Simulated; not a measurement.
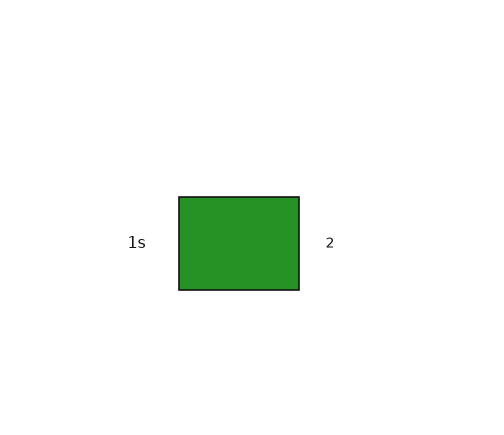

Figure 1. The outer shells as the input fills them: a box for each of the 2l + 1 orbitals, shaded by the share of the shell that is filled, with the electron count at the right.

Be²⁺: atomic calculation

- system: the Be²⁺ ion in the configuration 1s2.
- method: non-relativistic Kohn-Sham, PBEsol, spin-polarised, spherical densities, point nucleus (the in-house radial solver)

Input:
```
Z 4
configuration [He]
relativity non-relativistic
functional pbe_sol,pbe_sol
spin polarised
nucleus point
```

Energies in input and log are in hartree, lengths in bohr.

The program's output:
```
1s      1   1.0000          -4.82773197
1s      2   1.0000          -4.82773197
Etot -13.533509863073172
Ekin 13.479214857750552
Encl -29.34667082128724
Eh 4.515195413445229
Exc -2.1812493129817128
err 1.792554368373654e-10
it 13
```

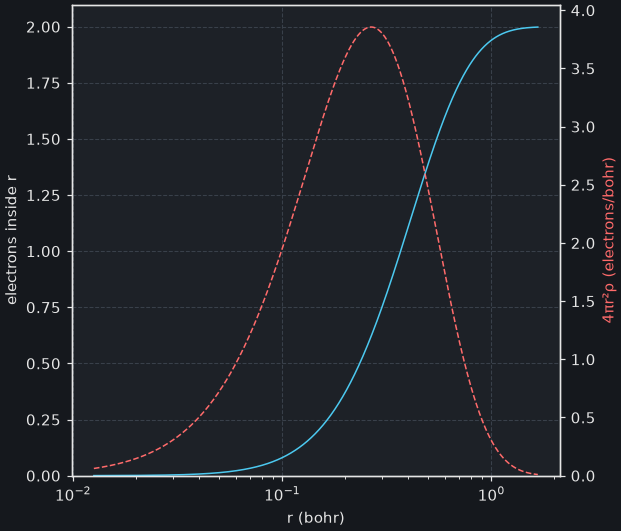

Figure 2. The number of electrons inside radius r (solid) and the radial density 4πr²ρ (dashed). The count levels off at 2 electrons. Half of them lie within 0.369 bohr, 90 % within 0.754 bohr and 99 % within 1.22 bohr. The radial density has a single maximum, so no shell boundary shows.

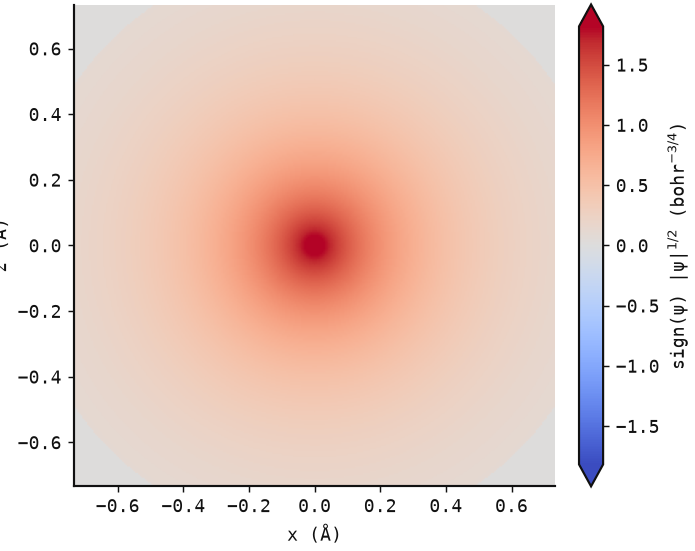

Figure 3. The 1s orbital. In the xz plane through the nucleus, the colour gives the signed square root of ψ. (1 bohr = 0.529 Å.) The radial function comes from the spherical calculation and is multiplied by a real spherical harmonic; the overall sign is chosen so that the largest lobe of P(r) is positive. It has no angular node and no radial node. The maximum of P² lies at 0.267 bohr, ⟨r⟩ = 0.419 bohr, 90 % of the charge lies within 0.752 bohr, and the eigenvalue is −131.4 eV, with 2 electrons in the shell.

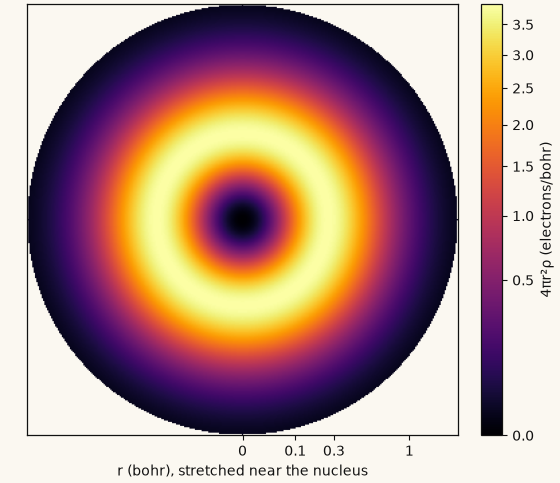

Figure 4. The radial density 4πr²ρ as a disc about the nucleus, with the radius drawn as r to the power 0.5. There is one bright ring, at r = 0.267 bohr.

Key numbers:

| quantity | value |
| --- | --- |
| outcome | converged |
| total energy | −13.533510 hartree |
| kinetic energy | 13.479215 hartree |
| electron–nucleus energy | −29.346671 hartree |
| Hartree energy | 4.515195 hartree |
| exchange–correlation energy | −2.181249 hartree |
| radius at density 0.001 e/bohr³ | 1.48 bohr |
| SCF iterations | 13 |
| hardware | 1 CPU thread, shared host |

Timing: the run behind this took 0.04 s on one thread (processor not recorded).
